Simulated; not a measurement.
# In2O3 (R-3c): O_i (4-fold void), q = −2, part 2 of 2

Aim: the structure, spin and electronic states of O_i (4-fold void) in In2O3 (R-3c) with charge −2. The model is a cell of 80 host atoms with 1 O put in.

Plane-wave PAW DFT, r2SCAN; relaxation and single points of a defect supercell at fixed charge in a uniform background.

So far: The starting structure; Relaxation, r2SCAN.

## Step 2: Relaxation, r2SCAN (continued)

Level of this step: plane-wave PAW DFT, r2SCAN; relaxation of all atoms of a defect supercell at fixed charge in a uniform background; PAW set soft_1.

Step by step:

| step | energy less that of the first step (eV) | largest force component (eV/Å) |
| --- | --- | --- |
| 1 | 0.0000 | 3.4903 |
| 2 | -2.7263 | 1.8828 |
| 3 | -3.7519 | 1.4045 |
| 4 | -3.9977 | 1.2444 |
| 5 | -4.0788 | 0.5123 |
| 6 | -4.0456 | 0.7074 |
| 7 | -4.1374 | 0.1030 |
| 8 | -4.1423 | 0.1052 |
| 9 | -4.1539 | 0.2157 |
| 10 | -4.1661 | 0.2344 |
| 11 | -4.1800 | 0.4659 |
| 12 | -4.2454 | 0.3129 |
| 13 | -4.3418 | 0.3325 |
| 14 | -4.4210 | 0.6069 |
| 15 | -4.4223 | 0.8031 |
| 16 | -4.5899 | 0.2298 |
| 17 | -4.5978 | 0.2108 |
| 18 | -4.6113 | 0.0358 |
| 19 | -4.6117 | 0.0084 |

Relaxation step 6 was tried and not accepted.

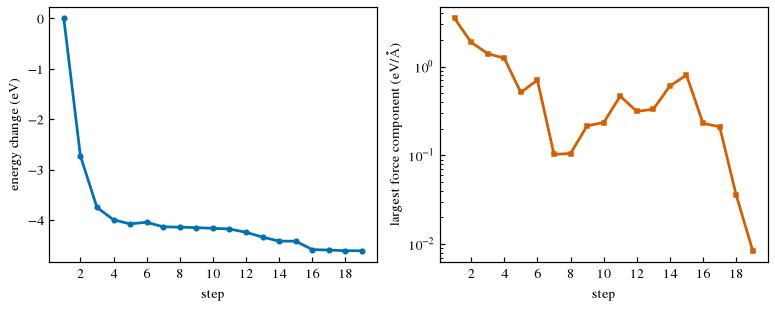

Energy and largest force along the relaxation.

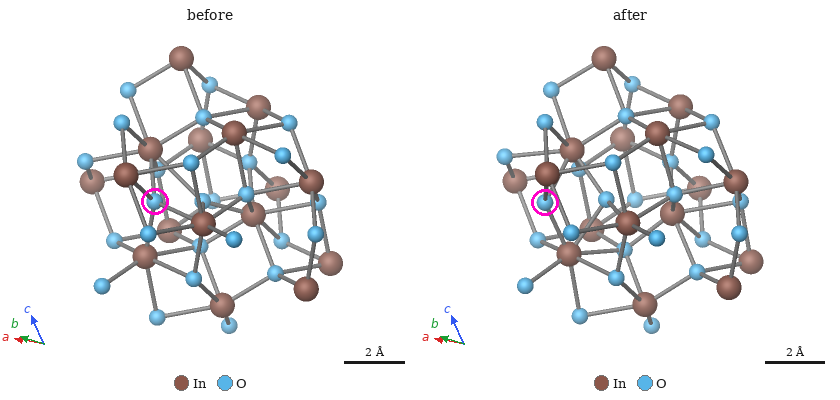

Before and after: the atoms that start within 5 Å of the centre. O9, which moves most, is ringed if it is among them.

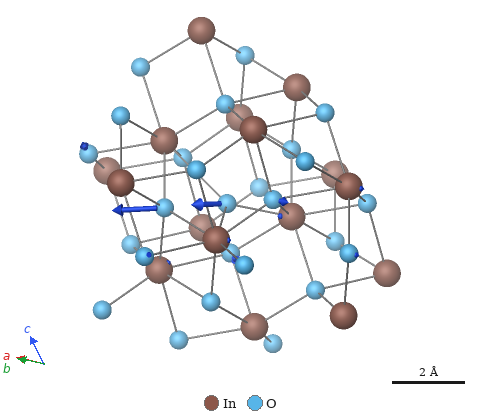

Displacements in the relaxation from the typed sites near the centre, exaggerated, the mean shift taken out; the longest in the cell stands for 1.08 Å.

The atoms that moved most (Å, from the sites as typed, ahead of the random displacement, the mean shift of all atoms taken out):

| atom | dx | dy | dz | length |
| --- | --- | --- | --- | --- |
| O9 | 0.300 | 0.593 | 0.855 | 1.083 |
| O81 | -0.393 | 0.367 | 0.616 | 0.818 |
| O6 | 0.157 | 0.063 | -0.175 | 0.244 |
| O5 | -0.134 | -0.073 | -0.185 | 0.240 |
| O45 | 0.157 | -0.087 | 0.137 | 0.226 |
| O26 | -0.133 | 0.049 | 0.148 | 0.205 |
| In64 | -0.041 | -0.071 | -0.126 | 0.150 |
| In3 | -0.041 | 0.047 | 0.090 | 0.109 |

The largest force component ends at 0.0084 eV/Å, within the tolerance of 0.02 eV/Å. The energy fell by 4.61 eV, counted from the randomly displaced start.

Neighbours of O81 at the end:

| atom | distance (Å) |
| --- | --- |
| O9 | 2.128 |
| In1 | 2.145 |
| In24 | 2.162 |
| In12 | 2.294 |
| O5 | 2.452 |
| In3 | 2.609 |
| O6 | 2.621 |
| O37 | 2.817 |

## Step 3: Single point on the relaxed structure

Defect states can disperse in a cell of this size, so the energy is taken again at a 2×2×2 shifted mesh, on the relaxed structure. This run also reports how far each state near the gap is spread, and the spin density at the nuclei.

The sampling is now a 2×2×2 shifted mesh.

File qm2_M2.point/input.yaml:

```yaml
crystal:
  checkpoint: "../qm2_M2.relax.run"
  host: checkpoint
total_charge: -2
basis:
  ecutwfc: 500
  xc_grid: 2
hamiltonian:
  xc: r2scan
  pseudopotentials: { kind: paw, paw: { folder: soft_1 } }
kpoints:
  mp_grid: { grid: [2, 2, 2], shift: [0.5, 0.5, 0.5] }
magnetization:
  spin_polarized: true
  initial_magnetization: 2
  spin_locking: { lock_magnetization: hard }
scf:
  occupations: { method: fermi_dirac, width: 0.01 }
  max_iter: 100
output:
  forces: true
  eigenvalues: true
  charged_corrections:
    epsilon: [5.22, 5.22, 4.98]
    static_epsilon: [12.14, 12.14, 15.15]
    defect_position: [0.232823, 0.310221, 0.176441]
  eigenstates: { localisation: true }
  populations: true
  efg: {}
checkpoint:
  read: "../qm2_M2.relax.run"
  write: "../qm2_M2.point.run"
  compress: false
  write_wavefunctions: false
  write_every: 100000
```

Started as:

```
dft run input.yaml --threads 10 --pin off --max-ram 37683MiB --backend cuda --events-out ev --progress --plain --runs-dir out
```

Numbers of over 12 decimals in the logs are rounded to 6 here.

Output:

```text
[...]
crystal.checkpoint: the structure is that of <dir>, a `relax` run, at its step 19: its result, under r2scan at a charge of -2 e; 81 atoms read, 0 with a starting moment; crystal.structure_sha256 for this input is
In: output.efg is read without spin–orbit coupling, which moves field gradients at and beside such atoms by some per cent and up to a factor of two; PAW files take it under magnetization.noncollinear and magnetization.spin_orbit
[...]
GPU FFT provider: cuFFT
GPU libraries: cuBLAS 13.8.2, cuFFT 12.4.0, cuSOLVER 12.3.4
Crystal: 81 atoms, lattice volume = 1020.616 Å³
Basis set: ecut = 500 eV, 25859 PW (Γ), exchange–correlation on 180×180×180 points (8 copies of the dense FFT grid, shifted against one another)
Bands: 438, of which v1, the nominal top of the filled ones, is band 356 counted from 1 (355 counted from 0)
Symmetry: 1 space group operations
[...]
k-points: 4 of 8 (time reversal used)
[...]
Stability of the state it starts from, as read at its close in the collinear treatment: not read, because the mixer in use, unlike msr1, does not test its closes by its own steps (another_mixer); its run was given moments
Starting moments: Σ|m| = 2 μB on 81 of 81 sites; this step starts from the density that it was given
[...]
GPU buffer pool allocated for 729000 grid points (all kernels)
[...]
SCF iter   8: F=-207435.328207 eV  HF=-207435.328207 eV  |F-HF|=2.55e-8  |Δ(HF+E_count)|=   1.01e-7  Δρ=8.44e-7 (↑8.44e-7 ↓7.43e-7)  dr2=1.88e-8  dr2_τ=2.36e-10  dr2_m=3.49e-10  M=2.000 μB ∫|m|=2.156 μB  ethr=1.40e-11  ⟨swp⟩=3.9  Hψ=8221  notcnv=0
SCF 1 converged in 8 iterations: F = -207435.328207 eV  dr2 = 1.88e-8
[...]
this state was not tested for a lower state beside it, because the mixer in use, unlike msr1, does not test its closes by its own steps (another_mixer; see scf.mixing.algorithm and scf.lower_state_search)
SCF converged after 8 iterations
Magnetization: 2.0000 μB (357.0000 up, 355.0000 down)
Absolute magnetization: 2.1375 μB (∫|ρ↑−ρ↓|, with the PAW one-centre terms)
[...]
Per-site moments (μB) at R_I (Å): [(0.0011134, 0.884883), (0.00356348, 0.874361), (0.00437812, 0.880941), [... 78 left out ...]
Free energy (F): -207435.328207 eV
[...]
Internal energy: -207435.328207 eV  (E = F + TS)
E sigma→0 (E₀):  -207435.328207 eV
Fermi energy:    11.328135 (↑ 12.122574, ↓ 9.943171) eV
[...]
--- Forces (eV/Å), atoms counted from 1 ---
  atom   1  In    -0.00073771    -0.00524594     0.00372973
  atom   2  In    -0.00254626    -0.00080660     0.00260765
  atom   3  In    -0.00019696    -0.00232302    -0.00126227
  [... 1 atom left out ...]
  atom   5  O     -0.01360764    -0.01586357     0.00771360
  atom   6  O     -0.00595179     0.01613277     0.00583434
  atom   7  O      0.01857226     0.00542816    -0.00214761
  [... 1 atom left out ...]
  atom   9  O      0.00465783     0.00273022    -0.00194576
  atom  10  O      0.01602310    -0.00798999    -0.00068421
  [... 1 atom left out ...]
  atom  12  In    -0.00154892     0.00484131    -0.00361167
  [... 11 atoms left out ...]
  atom  24  In    -0.00445341     0.00224402     0.00384572
  [... 56 atoms left out ...]
  atom  81  O      0.00285056    -0.00324648     0.00276895
  max |Σ_I F_I| component: 8.47e-4 eV/Å
--- PAW observables at the nuclei: V_zz in 10²¹ V/m², potentials from the cell's mean, atoms counted from 1 ---
  atom   1  In V_zz =    -2.582241   η = 0.4748   by run symmetry: allowed
            electrostatic potential = -7942.486936 V   contact ρ = 1198053.054815 e/Å³   contact ρ_s (e/Å³): all electrons +1.077224, valence +1.066514
  [... 2 lines on atoms farther from the defect left out ...]
  atom   3  In V_zz =    +8.340928   η = 0.5135   by run symmetry: allowed
[...]
atom   5  O  V_zz =    -3.293160   η = 0.5021   by run symmetry: allowed
[...]
atom   6  O  V_zz =    -6.089369   η = 0.5636   by run symmetry: allowed
[...]
atom   7  O  V_zz =    -4.176039   η = 0.5393   by run symmetry: allowed
[...]
atom   9  O  V_zz =    +9.841822   η = 0.7012   by run symmetry: allowed
[...]
atom  10  O  V_zz =    -4.189545   η = 0.7782   by run symmetry: allowed
[...]
atom  12  In V_zz =    -2.574104   η = 0.4800   by run symmetry: allowed
[...]
atom  24  In V_zz =    +8.375128   η = 0.8764   by run symmetry: allowed
[...]
atom  81  O  V_zz =    +9.828094   η = 0.7016   by run symmetry: allowed
[...]
F Makov-Payne    = n/a  (the rows are of the electrons' constant alone; dft place-levels tells what screens the charge)
[...]
--- Band table (eV; the first three rows and the last of 8) ---
[...]
[... further k-points left out ...]
--- Löwdin populations: 81 sites ---
  site symbol       q [e]    m [muB]
     0     In     11.7645    -0.0045
     1     In     11.7712     0.0170
     2     In     11.7648     0.0124
  [... 1 atom left out ...]
     4      O      6.7779     0.0544
     5      O      6.7913     0.0175
     6      O      6.7927     0.0101
  [... 1 atom left out ...]
     8      O      6.6386     0.4926
     9      O      6.7978     0.0085
  [... 1 atom left out ...]
    11     In     11.7645    -0.0045
  [... 11 atoms left out ...]
    23     In     11.7757     0.0086
  [... 56 atoms left out ...]
    80      O      6.6389     0.4917
  spilling = 0.003741 (of n_electrons = 712.000000)
```

It took 18 s on 1 × NVIDIA H100 80GB HBM3 with 10 threads of AMD EPYC 7R13 (Zen 3), shared host; peak memory 3.4 GiB; 2.1 min of CPU time.

Under r2SCAN at a 2×2×2 shifted mesh the largest force component on this structure is 0.02 eV/Å.

From eigenstates.tsv, first k-point; energies on the run's zero. The participation number counts the atoms that a state is spread over, of 81; bands count from 0.

| spin | band | energy (eV) | occupation | participation | largest share on | share |
| --- | --- | --- | --- | --- | --- | --- |
| down | 349 | 8.549 | 1.00 | 32.8 | O17 | 0.07 |
| down | 350 | 8.585 | 1.00 | 33.5 | O10 | 0.07 |
| down | 351 | 8.599 | 1.00 | 38.6 | O9 | 0.06 |
| down | 352 | 8.700 | 1.00 | 22.6 | O5 | 0.11 |
| down | 353 | 8.966 | 1.00 | 6.6 | O9 | 0.25 |
| down | 354 | 9.050 | 1.00 | 7.5 | O81 | 0.23 |
| down | 355 | 10.820 | 0.00 | 67.8 | O9 | 0.05 |
| down | 356 | 11.213 | 0.00 | 4.1 | O9 | 0.35 |
| down | 357 | 12.732 | 0.00 | 79.7 | O9 | 0.02 |
| down | 358 | 13.950 | 0.00 | 70.5 | In22 | 0.02 |
| down | 359 | 13.977 | 0.00 | 71.8 | O35 | 0.02 |
| up | 351 | 8.536 | 1.00 | 40.0 | O38 | 0.06 |
| up | 352 | 8.576 | 1.00 | 34.8 | O38 | 0.06 |
| up | 353 | 8.748 | 1.00 | 8.6 | O9 | 0.18 |
| up | 354 | 8.833 | 1.00 | 9.3 | O81 | 0.18 |
| up | 355 | 9.198 | 1.00 | 4.7 | O9 | 0.31 |
| up | 356 | 10.823 | 1.00 | 80.3 | In61 | 0.01 |
| up | 357 | 12.661 | 0.00 | 80.1 | O40 | 0.02 |
| up | 358 | 13.900 | 0.00 | 69.5 | In23 | 0.03 |
| up | 359 | 13.933 | 0.00 | 68.9 | In33 | 0.03 |
| up | 360 | 13.952 | 0.00 | 73.9 | O69 | 0.02 |
| up | 361 | 14.125 | 0.00 | 65.9 | In22 | 0.03 |

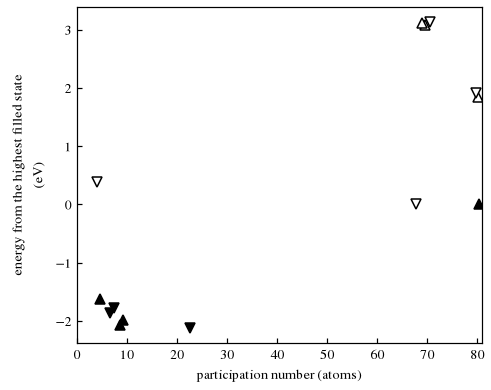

States next to the filling edge at the first k-point: energy against spread. Filled marks are occupied, open marks empty; triangles up and down are the spins.

Under r2SCAN at the first k-point of a 2×2×2 shifted mesh, the highest filled state is spin up, spread over 80 of 81 atoms, and the lowest empty one, 0.00 eV below it, is spin down, spread over 68 of 81 atoms.

Valence electrons by atom (Löwdin), nearest atoms first, with the excess over far atoms of the same element, which can also hold differences between inequivalent host sites (the log counts sites from 0):

| atom | distance from the centre (Å) | electrons | excess |
| --- | --- | --- | --- |
| O81 | 0.82 | 6.639 | -0.157 |
| In3 | 1.83 | 11.765 | -0.007 |
| O6 | 2.16 | 6.791 | -0.004 |
| O5 | 2.16 | 6.778 | -0.017 |
| In1 | 2.47 | 11.764 | -0.008 |
| In24 | 2.53 | 11.776 | 0.004 |
| In12 | 2.62 | 11.764 | -0.008 |
| O7 | 2.81 | 6.793 | -0.003 |

The largest moments in the atoms' spheres: O9 0.45, O81 0.45, O26 0.05, O5 0.05, O6 0.02, O45 0.02 μB.

Contact couplings A = (2/3) μ0 ge μB gN μN ρs / (2S h), for each element's most abundant magnetic isotope:

| atom | isotope | distance from the centre (Å) | contact spin density (e/Å³) | A (MHz) |
| --- | --- | --- | --- | --- |
| In61 | 115In | 5.60 | 2.84 | 207.5 |
| In72 | 115In | 5.70 | 2.84 | 207.4 |
| In31 | 115In | 5.32 | 2.74 | 200.1 |
| In42 | 115In | 3.24 | 2.74 | 200.0 |
| In34 | 115In | 5.76 | 2.73 | 199.4 |
| In33 | 115In | 5.10 | 2.73 | 199.3 |
| In22 | 115In | 3.92 | 2.70 | 197.1 |
| In51 | 115In | 5.73 | 2.70 | 197.1 |
| In14 | 115In | 3.82 | 2.62 | 191.1 |
| In73 | 115In | 6.51 | 2.62 | 191.1 |

From the caveats of place-levels on the r2SCAN run of this state at a 2×2×2 shifted mesh, each cut to its opening words:

- charge −2 (2 μB): it parts from the run at its places by a charge that spreads by about 1.9 Å along one vector (1.6 Å or more is wide), by the spins about the atoms, where the [...]
- charge −2 (2 μB): its alignment with the host at atomic sites is doubtful: the mean over the far sites moves by -0.0569 eV from their farther parts to their nearer, more than [...]
- charge −2 (2 μB): the far atoms show a dipole or second moment of the defect's charge, for which the correction takes or leaves out 0.131 eV: further moments aren't read, and [...]
- charge −2 (2 μB): its displacements don't fall off away from the defect: farther atoms stand 0.025 Å off the host's places
- charge −2 (2 μB): its moments are held at its close (magnetization.spin_locking), by a field of 0.508 eV a Bohr magneton, and its energy and levels are of the state that this [...]
- charge −2 (2 μB): flagged: stability check not made

## Step 4: Results

| Quantity | Value |
| --- | --- |
| charge | −2 |
| total moment | 2.00 μB, locked in the input |
| energy over the lowest state of this charge, uncorrected | 1.51 eV |
| energy gained in the first finished relaxation of this state as set up | 4.61 eV, from the start as set up |
| largest displacement from the places given at the start | 1.08 Å |
| neighbours of O81 | O 2.13, In 2.15, In 2.16, In 2.29, O 2.45, In 2.61, O 2.62 Å |
| highest filled state at the first k-point | spin up, spread over 80 of 81 atoms |
| lowest empty state at the first k-point | 0.00 eV below it, spin down, spread over 68 of 81 atoms |
| largest moment in an atom's sphere | 0.45 μB on O9; 1 other comes within a tenth of that |
| largest contact hyperfine coupling | 207 MHz (115In, In61) |

**Reading.** At charge −2 the cell relaxes by 4.61 eV from its start (a figure that depends in part on that start) in its first finished relaxation; after the last one (r2SCAN) atoms stand up to 1.08 Å from the places given at the start; at the first k-point the highest filled state is spread over 80 of 81 atoms and the lowest empty one lies 0.00 eV below it. place-levels (r2SCAN) holds charge −2 at 0 μB (lowest) and 2 μB (1.47 eV over the lowest), and puts (−1/−2) at 1.87 eV (no change of the lowest state) above the valence top, with a gap of 1.80 eV. Another run of this charge, with another spin or start, lies 1.51 eV lower under r2SCAN at a 2×2×2 shifted mesh, so this is not the ground state. The energy fell by 4.612 eV from the randomly displaced start; against the sites as typed, O9 ends farthest off, by 1.08 Å, once the mean shift is taken out. O81 ends 0.82 Å from where it was put, so the defect's name tells the start alone. What this leaves open: r2SCAN makes the gap too small and tends to spread out bound carriers; spin–orbit coupling, which can matter with heavy atoms, is left out.

[Logs are printed without paths, hosts, clocks, repeated set-up lines and the standing remarks that a program may print on its own settings, such as how far it seeks lower states.]

[Hosts, paths, dates, database ids (printed as entryN), source tags and the programs' standing remarks are cut or masked in the printed files.]

[A defect's name tells the site on which it was built; relaxed atoms can leave that site.]

[For some hosts the program warned that the k-mesh of the response run may be too coarse for force constants and the static dielectric constant; such warnings are not shown here.]
